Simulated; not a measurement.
# H_i (bond centre, by S) (+1) in a 54-atom cell of ZnS (F-43m)

One charge state (+1) of a hydrogen interstitial in ZnS (F-43m), run in a cell of 54 host atoms with 1 H put in.

Main program and level: unnamed code; plane-wave PAW DFT, r2SCAN; relaxation and single points of a defect supercell at fixed charge in a uniform background.

**1. Starting point**

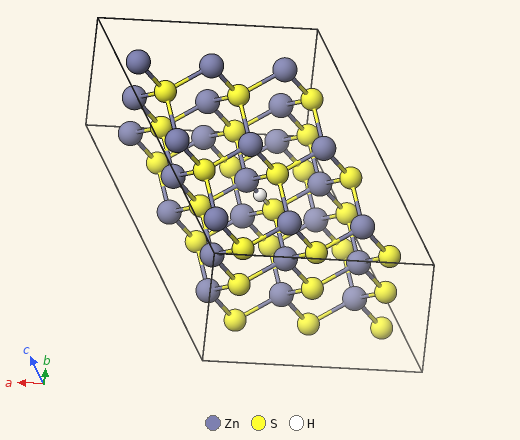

Start, viewed from a free direction; zinc blue, sulfur yellow, hydrogen white.

The cell holds 55 atoms: 27 Zn, 27 S and 1 H. Cell: a = 11.435 Å, b = 11.435 Å, c = 11.435 Å, α = 60.0°, β = 60.0°, γ = 60.0°. It derives from ZnS (space group F-43m). Nearest the centre at fractional (0.292, 0.625, 0.625): H55 at 0.00 Å, Zn35 at 1.17 Å, S10 at 1.17 Å, S28 at 2.94 Å, S16 at 2.94 Å, S12 at 2.94 Å, Zn29 at 2.94 Å, Zn33 at 2.94 Å. The cell carries charge +1.

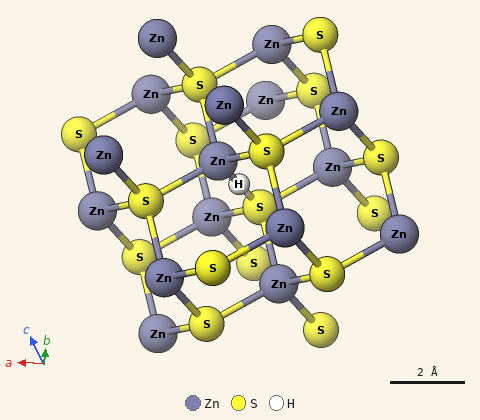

The atoms within 5 Å of the centre.

As a file:

```xyz
55
Lattice="0.0000 8.0855 8.0855 8.0855 0.0000 8.0855 8.0855 8.0855 0.0000" Properties=species:S:1:pos:R:3 pbc="T T T"
Zn    0.0000    0.0000    0.0000
S     4.0427    4.0427    4.0427
Zn    2.6952    2.6952    0.0000
S     6.7379    6.7379    4.0427
Zn    5.3903    5.3903    0.0000
S     9.4331    9.4331    4.0427
Zn    2.6952    0.0000    2.6952
S     6.7379    4.0427    6.7379
Zn    5.3903    2.6952    2.6952
S     9.4331    6.7379    6.7379
Zn    8.0855    5.3903    2.6952
S    12.1282    9.4331    6.7379
Zn    5.3903    0.0000    5.3903
S     9.4331    4.0427    9.4331
Zn    8.0855    2.6952    5.3903
S    12.1282    6.7379    9.4331
Zn   10.7806    5.3903    5.3903
S    14.8234    9.4331    9.4331
Zn    0.0000    2.6952    2.6952
S     4.0427    6.7379    6.7379
Zn    2.6952    5.3903    2.6952
S     6.7379    9.4331    6.7379
Zn    5.3903    8.0855    2.6952
S     9.4331   12.1282    6.7379
Zn    2.6952    2.6952    5.3903
S     6.7379    6.7379    9.4331
Zn    5.3903    5.3903    5.3903
S     9.4331    9.4331    9.4331
Zn    8.0855    8.0855    5.3903
S    12.1282   12.1282    9.4331
Zn    5.3903    2.6952    8.0855
S     9.4331    6.7379   12.1282
Zn    8.0855    5.3903    8.0855
S    12.1282    9.4331   12.1282
Zn   10.7806    8.0855    8.0855
S    14.8234   12.1282   12.1282
Zn    0.0000    5.3903    5.3903
S     4.0427    9.4331    9.4331
Zn    2.6952    8.0855    5.3903
S     6.7379   12.1282    9.4331
Zn    5.3903   10.7806    5.3903
S     9.4331   14.8234    9.4331
Zn    2.6952    5.3903    8.0855
S     6.7379    9.4331   12.1282
Zn    5.3903    8.0855    8.0855
S     9.4331   12.1282   12.1282
Zn    8.0855   10.7806    8.0855
S    12.1282   14.8234   12.1282
Zn    5.3903    5.3903   10.7806
S     9.4331    9.4331   14.8234
Zn    8.0855    8.0855   10.7806
S    12.1282   12.1282   14.8234
Zn   10.7806   10.7806   10.7806
S    14.8234   14.8234   14.8234
H    10.1069    7.4117    7.4117
```

Screening for the image-charge correction: ε∞ = 6.09, ε0 = 9.21, computed on the host (DFPT, PBEsol, on the r2SCAN cell), and a cell off the functional's own equilibrium shifts the ionic part.

The cell's shortest repeat is 11.4 Å.

**2. Geometry, r2SCAN**

Each atom starts 0.05 Å or so off its site in a random direction: a symmetric start keeps its symmetry, and would miss off-centre moves and Jahn–Teller distortions. Forces are taken at one point at (¼, ¼, ¼). The cell holds 1 electron fewer than the neutral one, with a uniform background that keeps it neutral on the whole.

qp1.relax/input.yaml

```yaml
crystal:
  lattice:
    - [0.0, 2.69516123, 2.69516123]
    - [2.69516123, 0.0, 2.69516123]
    - [2.69516123, 2.69516123, 0.0]
  atoms:
    - { symbol: Zn, position: [0.0, 0.0, 0.0] }
    - { symbol: S, position: [0.75, 0.75, 0.75] }
  supercell: [3, 3, 3]
  defects: [{ interstitial: { symbol: H, position: [0.291667, 0.625, 0.625] } }]
total_charge: 1
basis:
  ecutwfc: 500
  xc_grid: 2
hamiltonian:
  xc: r2scan
  pseudopotentials: { kind: paw, paw: { folder: soft_1 } }
kpoints:
  mp_grid: { grid: [1, 1, 1], shift: [0.25, 0.25, 0.25] }
scf:
  occupations: { method: fixed }
  max_iter: 100
output:
  forces: true
  charged_corrections: { epsilon: 6.09, static_epsilon: 9.21 }
relax:
  f_tol: 0.02
  max_steps: 80
  random_displacement: { amplitude: 0.05, seed: 410 }
checkpoint:
  write: "../qp1.relax.run"
  compress: false
  write_wavefunctions: true
  write_every: 100000
```

On the command line:

```
$ dft run input.yaml --threads 4 --pin off --max-ram 15073MiB --backend cpu --events-out ev --progress --plain --runs-dir out
```

Numbers of over 12 decimals in the logs are rounded to 6 here.

What it wrote:

```text
[... repeated set-up lines and file paths are left out, and long positions are rounded to six places ...]
Engine: dft, aarch64-unknown-linux-gnu
Pseudopotentials: kind: paw
Pseudopotential: Zn, paw, valence charge 12, recommended cutoff 500 eV (meta_gga), soft_1/Zn.paw
Pseudopotential: S, paw, valence charge 6, recommended cutoff 500 eV (meta_gga), soft_1/S.paw
Pseudopotential: H, paw, valence charge 1, recommended cutoff 500 eV (meta_gga), soft_1/H.paw
Functional definition: r2SCAN
  parameter k0 = 0.174
  parameter k1 = 0.065
  parameter a1 = 4.9479
  exchange = r2scan_x(k0 = k0, k1 = k1, a1 = a1)
  correlation = r2scan_c
Crystal: 55 atoms, lattice volume = 1057.178 Å³
Basis set: ecut = 500 eV, 26813 PW (Γ), exchange–correlation on 180×180×180 points (8 copies of the dense FFT grid, shifted against one another)
Bands: 298, of which v1, the nominal top of the filled ones, is band 243 counted from 1 (242 counted from 0)
Symmetry: 1 space group operations
k-points: 1
Non-local potential: Zn, projectors of the file, l = 0: 2, l = 1: 2, l = 2: 3, l = 3: 1
Non-local potential: S, projectors of the file, l = 0: 2, l = 1: 2, l = 2: 1
Non-local potential: H, projectors of the file, l = 0: 2, l = 1: 1
PAW form: soft (Blöchl's): semilocal exchange-correlation on the pseudo side does not see the compensation charge
PAW frozen core: Zn, regenerated for the run's functional (the file was generated under x = pbe(κ = 0.804, μ = 0.219515), c = pbe(β = 0.066725))
PAW frozen core: S, regenerated for the run's functional (the file was generated under x = pbe(κ = 0.804, μ = 0.219515), c = pbe(β = 0.066725))
PAW one-centre angular grid: Zn, 590 points (default); XC on 160 Gauss nodes
PAW one-centre angular grid: S, 302 points (default); XC on 160 Gauss nodes
PAW one-centre angular grid: H, 302 points (default); XC on 160 Gauss nodes
Initial density: superposition of atomic densities (chi_scale 0.1, normalization cell, long waves kept (reshape's long-wave potential 0.03 eV rms))
Initial wavefunctions: pseudopotential atomic-orbital guess
Functional: x = r2scan, c = r2scan; τ floored in thin density (d = 2e-4 eV/Å³)
SCF iter   1: F=—  HF=-114320.893647 eV  |F-HF|=—  |Δ(HF+E_count)|=         —  Δρ=6.29e-2  dr2=2.35e1  dr2_τ=5.33e-1  ethr=3.10e-3  ⟨swp⟩=5.0  Hψ=1272  notcnv=0  defer=51
preconditioner: auto → Resta (q_TF=auto, 2.397 Å⁻¹)  ε∞=5.3  [insulator: Δε(μ)=3.249 eV  Ē_g=12.165 eV  n_scr=258 (ndim 8)  ℏωp=25.2 eV  f_vac=0.000  ε∞_Penn≈5.3]
SCF iter   2: F=—  HF=-114317.324454 eV  |F-HF|=—  |Δ(HF+E_count)|=    3.57e0  Δρ=2.01e-2  dr2=3.81e0  dr2_τ=6.49e-2  ethr=3.10e-3  ⟨swp⟩=3.0  Hψ=544  notcnv=0  defer=51
SCF iter   3: F=—  HF=-114317.227767 eV  |F-HF|=—  |Δ(HF+E_count)|=   9.67e-2  Δρ=1.41e-2  dr2=1.58e0  dr2_τ=1.59e-2  ethr=7.83e-4  ⟨swp⟩=3.0  Hψ=543  notcnv=0  defer=53
SCF iter   4: F=—  HF=-114317.164002 eV  |F-HF|=—  |Δ(HF+E_count)|=   6.38e-2  Δρ=4.56e-3  dr2=1.44e-1  dr2_τ=1.53e-3  ethr=3.26e-4  ⟨swp⟩=3.0  Hψ=494  notcnv=0  defer=53
SCF iter   5: F=—  HF=-114317.192002 eV  |F-HF|=—  |Δ(HF+E_count)|=   2.80e-2  Δρ=1.53e-3  dr2=1.35e-2  dr2_τ=4.11e-4  ethr=2.97e-5  ⟨swp⟩=3.0  Hψ=585  notcnv=0  defer=53
SCF iter   6: F=—  HF=-114317.191369 eV  |F-HF|=—  |Δ(HF+E_count)|=   6.33e-4  Δρ=6.95e-4  dr2=2.94e-3  dr2_τ=3.30e-5  ethr=2.77e-6  ⟨swp⟩=3.0  Hψ=510  notcnv=0  defer=53
SCF iter   7: F=—  HF=-114317.191999 eV  |F-HF|=—  |Δ(HF+E_count)|=   6.31e-4  Δρ=2.53e-4  dr2=5.67e-4  dr2_τ=8.26e-6  ethr=6.04e-7  ⟨swp⟩=2.0  Hψ=516  notcnv=0  defer=53
SCF iter   8: F=—  HF=-114317.192121 eV  |F-HF|=—  |Δ(HF+E_count)|=   1.21e-4  Δρ=7.26e-5  dr2=4.11e-5  dr2_τ=8.62e-7  ethr=1.17e-7  ⟨swp⟩=3.0  Hψ=496  notcnv=0  defer=53
SCF iter   9: F=—  HF=-114317.192130 eV  |F-HF|=—  |Δ(HF+E_count)|=   9.70e-6  Δρ=6.87e-5  dr2=2.51e-5  dr2_τ=2.48e-7  ethr=2.06e-9  ⟨swp⟩=6.0  Hψ=1399  notcnv=0
SCF iter  10: F=-114317.192120 eV  HF=-114317.192121 eV  |F-HF|=6.88e-7  |Δ(HF+E_count)|=   9.47e-6  Δρ=1.53e-5  dr2=1.85e-6  dr2_τ=2.69e-8  ethr=2.06e-9  ⟨swp⟩=4.0  Hψ=1198  notcnv=0
SCF 1 converged in 10 iterations: F = -114317.192120 eV  dr2 = 1.85e-6
  greatest PAW one-centre occupation: 0.985 electrons in one spin orbital (limit 2), on the Zn atom at site 34 (counted from 0), in its partial waves of l = 2
relax step   1: F+E_penalty+E_count = -114317.19212007 eV  Δ(F+E_penalty+E_count) = +0.000e0 eV  max|allowed force component| = 8.420e0 eV/Å  Δτ_max = 0.0000 Å  (10 SCF iters, dr2 threshold 1.00e-5 eV, accepted)
[... the SCF cycles and remarks between the steps are left out from here to the last step ...]
relax step   2: F+E_penalty+E_count = -114319.96971166 eV  Δ(F+E_penalty+E_count) = -2.778e0 eV  max|allowed force component| = 4.670e0 eV/Å  Δτ_max = 0.1291 Å  (6 SCF iters, dr2 threshold 1.00e-4 eV, accepted)
relax step   3: F+E_penalty+E_count = -114321.52486543 eV  Δ(F+E_penalty+E_count) = -1.555e0 eV  max|allowed force component| = 1.695e0 eV/Å  Δτ_max = 0.1950 Å  (6 SCF iters, dr2 threshold 1.00e-4 eV, accepted)
relax step   4: F+E_penalty+E_count = -114321.96699975 eV  Δ(F+E_penalty+E_count) = -4.421e-1 eV  max|allowed force component| = 6.413e-1 eV/Å  Δτ_max = 0.1879 Å  (6 SCF iters, dr2 threshold 1.00e-4 eV, accepted)
relax step   5: F+E_penalty+E_count = -114322.08336986 eV  Δ(F+E_penalty+E_count) = -1.164e-1 eV  max|allowed force component| = 1.623e-1 eV/Å  Δτ_max = 0.2000 Å  (6 SCF iters, dr2 threshold 5.42e-5 eV, accepted)
relax step   6: F+E_penalty+E_count = -114322.10420417 eV  Δ(F+E_penalty+E_count) = -2.083e-2 eV  max|allowed force component| = 1.227e-1 eV/Å  Δτ_max = 0.1117 Å  (6 SCF iters, dr2 threshold 1.69e-6 eV, accepted)
relax step   7: F+E_penalty+E_count = -114322.10694512 eV  Δ(F+E_penalty+E_count) = -2.741e-3 eV  max|allowed force component| = 1.586e-1 eV/Å  Δτ_max = 0.0381 Å  (6 SCF iters, dr2 threshold 9.64e-7 eV, accepted)
relax step   8: F+E_penalty+E_count = -114322.10940873 eV  Δ(F+E_penalty+E_count) = -2.464e-3 eV  max|allowed force component| = 9.086e-3 eV/Å  Δτ_max = 0.0106 Å  (4 SCF iters, dr2 threshold 1.44e-5 eV, accepted)
iter 1 solved again at ethr=1.39e-9 eV; its pass at ethr=3.10e-3 eV (dr2=6.76e-6 eV) is discarded
SCF iter   1: F=—  HF=-114322.109414 eV  |F-HF|=—  |Δ(HF+E_count)|=         —  Δρ=2.62e-5  dr2=6.76e-6  dr2_τ=8.69e-8  ethr=1.39e-9  ⟨swp⟩=1.0  Hψ=755  notcnv=0  defer=53
SCF iter   2: F=—  HF=-114322.109413 eV  |F-HF|=—  |Δ(HF+E_count)|=   1.29e-6  Δρ=1.08e-5  dr2=2.34e-6  dr2_τ=3.02e-8  ethr=1.39e-9  ⟨swp⟩=2.0  Hψ=463  notcnv=0  defer=53
SCF iter   3: F=—  HF=-114322.109413 eV  |F-HF|=—  |Δ(HF+E_count)|=   1.15e-7  Δρ=6.86e-6  dr2=1.19e-6  dr2_τ=8.11e-9  ethr=4.81e-10  ⟨swp⟩=2.0  Hψ=383  notcnv=0  defer=53
SCF iter   4: F=—  HF=-114322.109413 eV  |F-HF|=—  |Δ(HF+E_count)|=   4.29e-8  Δρ=2.57e-6  dr2=1.67e-7  dr2_τ=1.33e-9  ethr=2.44e-10  ⟨swp⟩=2.0  Hψ=490  notcnv=0  defer=53
SCF iter   5: F=-114322.109413 eV  HF=-114322.109413 eV  |F-HF|=5.75e-9  |Δ(HF+E_count)|=   1.02e-8  Δρ=8.74e-7  dr2=9.36e-9  dr2_τ=8.23e-11  ethr=2.06e-11  ⟨swp⟩=5.0  Hψ=1037  notcnv=0
SCF 9 converged in 5 iterations: F = -114322.109413 eV  dr2 = 9.36e-9
relax step   9: F+E_penalty+E_count = -114322.10941293 eV  Δ(F+E_penalty+E_count) = -4.200e-6 eV  max|allowed force component| = 8.972e-3 eV/Å  Δτ_max = 0.0000 Å  (5 SCF iters, accepted)
NSCF: frozen V_eff on 1 k-points
the band table was solved once a step of the walk had ended and its energy, with any forces and stress, was formed, with the checks that follow a solve (1284 applications of the Hamiltonian). They found nothing against the state; [...]
iter 1 solved again at ethr=1.93e-12 eV; its pass at ethr=3.10e-3 eV (dr2=9.36e-9 eV) is discarded
SCF iter   1: F=—  HF=-114322.109413 eV  |F-HF|=—  |Δ(HF+E_count)|=         —  Δρ=8.74e-7  dr2=9.35e-9  dr2_τ=8.20e-11  ethr=1.93e-12  ⟨swp⟩=2.0  Hψ=1071  notcnv=0
SCF iter   2: F=-114322.109413 eV  HF=-114322.109413 eV  |F-HF|=9.17e-10  |Δ(HF+E_count)|=   1.09e-9  Δρ=4.37e-7  dr2=3.86e-9  dr2_τ=3.71e-11  ethr=1.92e-12  ⟨swp⟩=4.0  Hψ=767  notcnv=0
SCF 10 converged in 2 iterations: F = -114322.109413 eV  dr2 = 3.86e-9
NSCF: frozen V_eff on 1 k-points
the band table was solved once a step of the walk had ended and its energy, with any forces and stress, was formed, with the checks that follow a solve (904 applications of the Hamiltonian). They found nothing against the state; [...]
SCF converged after 2 iterations
Free energy (F): -114322.109413 eV
Harris-Foulkes:  -114322.109413 eV  (|F-HF|=9.17e-10)
Internal energy: -114322.109413 eV  (E = F + TS)
E sigma→0 (E₀):  -114322.109413 eV
Fermi energy:    5.574521 eV
--- Per-component energies (eV) ---
  E_band       = -37.284976
  E_kinetic    = 6816.486328
  E_local      = -61469.092974  (includes V_loc(G=0)·N_el)
  E_nonlocal   = 23237.541466
  E_hartree    = 23521.780431
  E_xc         = -4160.248179
  E_vxc        = -3797.727587  (∫ρ·V_xc dr)
  E_paw        = -68400.059663  (= ΣΔE_a)
  E_vpaw       = -12052.212047  (= ΣTr[D̂ρ^β])
  E_aug_tail   = 0.001822  (compensation charges beyond the density's cutoff)
  E_vtau       = 184.157406  (kinetic-family band-sum trace: ∫τ·v_τ [+ j·A + Jᵃ·Aᵃ] dr)
  E_ewald      = -33860.624288
  E_core_change = -7.894357  (= ΣΔE_core)
  E_smearing   = -0.000000  (= −TS)
  E_closure    = -0.000000  (closes the sum)
  E_deformation_potential = 11.944846  (in the stress; not in F)
  Σ components = -114322.109413   (vs F -114322.109413, Δ=0.00e0)
--- Forces (eV/Å), atoms counted from 1 ---
  atom   1  Zn     0.00026286     0.00075565    -0.00005464
  atom   2  S     -0.00111519     0.00009883    -0.00081424
  [... 7 atoms left out ...]
  atom  10  S     -0.00895592    -0.00654846    -0.00733125
  [... 1 atom left out ...]
  atom  12  S     -0.00385803    -0.00296900     0.00208113
  [... 3 atoms left out ...]
  atom  16  S     -0.00275063     0.00220100    -0.00367404
  atom  17  Zn    -0.00421482    -0.00460818    -0.00345690
  [... 10 atoms left out ...]
  atom  28  S      0.00113284    -0.00295263    -0.00381176
  atom  29  Zn    -0.00278955    -0.00605116    -0.00322516
  [... 3 atoms left out ...]
  atom  33  Zn    -0.00198890    -0.00103136    -0.00116948
  [... 1 atom left out ...]
  atom  35  Zn    -0.00137021    -0.00378258    -0.00111520
  [... 11 atoms left out ...]
  atom  47  Zn     0.00053130    -0.00270928    -0.00190051
  [... 7 atoms left out ...]
  atom  55  H      0.00786741     0.00793050     0.00730495
  max |Σ_I F_I| component: 1.10e-3 eV/Å
--- Charged-cell corrections in eV (Makov–Payne, q = +1.000 e, ε = 9.210) ---
  F (periodic)     = -114322.109413  (uncorrected; the corrections below are reported, never added to it)
  E_corr1          = +0.221642  (monopole, q²α_M/2εL)
  F Makov-Payne    = -114321.887771  (F + E_corr1; no measured alignment; for a localised charge, not one spread in a band: unchecked)
  no potential alignment in this run, which stands beside a crystal: run the host's input off dft write-host-input, and read the two finished runs by dft place-levels (neither reads a slab, a wire or a sheet, whose cell leaves a vacuum)
--- Band table (eV) ---
  k-point 0: bands = ["-8.6442", "-7.9959", "-7.6514", "-7.4876", [... 290 left out ...] "12.8636", "12.9287", "12.9291", "12.9805"]
--- Relaxed structure (9 steps of the walk, 9 accepted, 0 SCFs on fresh bases) ---
  F+E_penalty+E_count = -114322.10941293 eV   max|allowed force component| = 8.972e-3 eV/Å
  atoms:
    - { symbol: Zn, position: [8.129733937280628e-5, 0.000269, 0.000339] }
    - { symbol: S, position: [0.249528, 0.249164, 0.249403] }
    [... 7 atoms left out ...]
    - { symbol: S, position: [0.237245, 0.570256, 0.570149] }
    [... 1 atom left out ...]
    - { symbol: S, position: [0.248816, 0.581774, 0.921508] }
    [... 3 atoms left out ...]
    - { symbol: S, position: [0.248950, 0.921275, 0.581993] }
    - { symbol: Zn, position: [-0.017183, 0.671068, 0.671118] }
    [... 10 atoms left out ...]
    - { symbol: S, position: [0.588406, 0.581887, 0.581973] }
    - { symbol: Zn, position: [0.338102, 0.315760, 0.671083] }
    [... 3 atoms left out ...]
    - { symbol: Zn, position: [0.337864, 0.670863, 0.315647] }
    [... 1 atom left out ...]
    - { symbol: Zn, position: [0.359084, 0.691928, 0.692299] }
    [... 11 atoms left out ...]
    - { symbol: Zn, position: [0.666946, 0.329243, 0.669618] }
    [... 7 atoms left out ...]
    - { symbol: H, position: [0.285747, 0.618727, 0.616861] }
```

Run time: 4.7 min. Hardware: 4 threads of Arm Neoverse V1, shared host; peak memory 2.9 GiB; 18 min of CPU time.

The steps of the relaxation:

```
step  energy less that of the first step (eV)  largest force component (eV/Å)
   1                                   0.0000                          8.4202
   2                                  -2.7776                          4.6704
   3                                  -4.3327                          1.6954
   4                                  -4.7749                          0.6413
   5                                  -4.8912                          0.1623
   6                                  -4.9121                          0.1227
   7                                  -4.9148                          0.1586
   8                                  -4.9173                          0.0091
   9                                  -4.9173                          0.0090
```

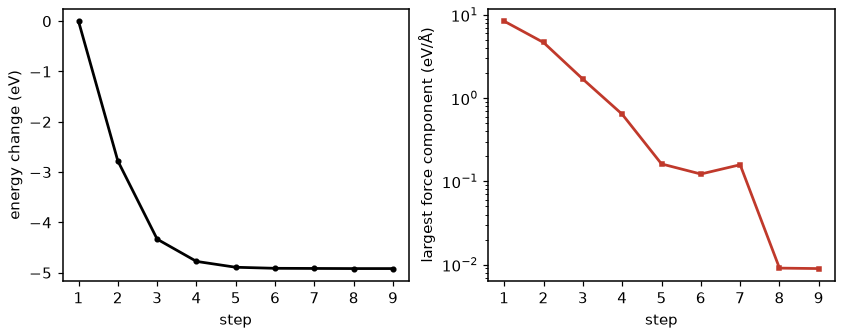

Energy and largest force along the relaxation.

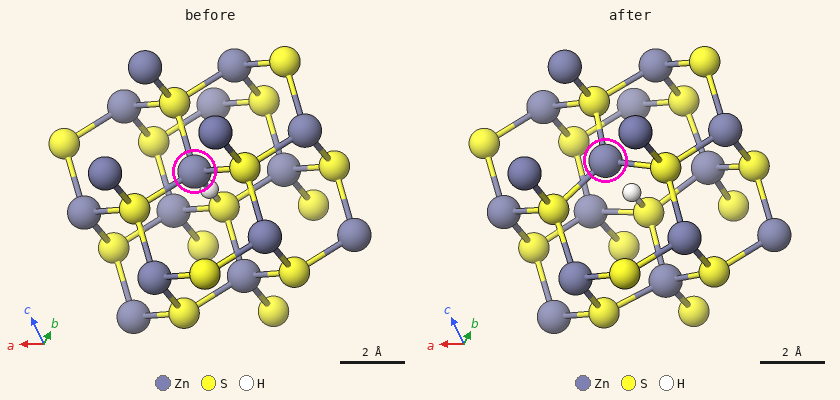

Before and after: the atoms that start within 5 Å of the centre. Zn35, which moves most, is ringed if it is among them.

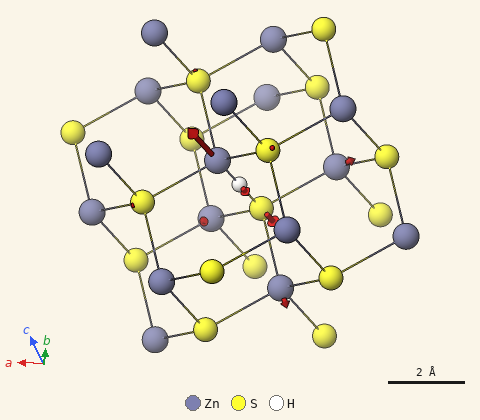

Displacements in the relaxation from the typed sites near the centre, exaggerated, the mean shift taken out; the longest in the cell stands for 0.72 Å.

The atoms that moved most (Å, from the sites as typed, ahead of the random displacement, the mean shift of all atoms taken out):

```
atom      dx      dy      dz  length
Zn35   0.415   0.416   0.414   0.719
 S10  -0.208  -0.209  -0.207   0.361
 H55  -0.113  -0.113  -0.097   0.187
Zn33  -0.105  -0.105   0.072   0.165
Zn29  -0.102   0.075  -0.102   0.163
Zn17   0.075  -0.102  -0.102   0.163
 S12   0.030   0.031  -0.021   0.048
 S28  -0.019   0.031   0.031   0.048
```

The largest force component ends at 0.0090 eV/Å, within the tolerance of 0.02 eV/Å. The energy fell by 4.92 eV, counted from the randomly displaced start.

Neighbours of H55 at the end:

```
atom  distance (Å)
 S10         1.342
Zn35         2.072
Zn33         2.970
Zn17         2.982
Zn29         2.982
 S16         3.104
 S28         3.105
 S12         3.119
```

(Continued in part 2 of 2.)

[Logs are printed without paths, hosts, clocks, repeated set-up lines and the standing remarks that a program may print on its own settings, such as how far it seeks lower states.]

[Hosts, paths, dates, database ids (printed as entryN), source tags and the programs' standing remarks are cut or masked in the printed files.]

[A defect's name tells the site on which it was built; relaxed atoms can leave that site.]

[For some hosts the program warned that the k-mesh of the response run may be too coarse for force constants and the static dielectric constant; such warnings are not shown here.]
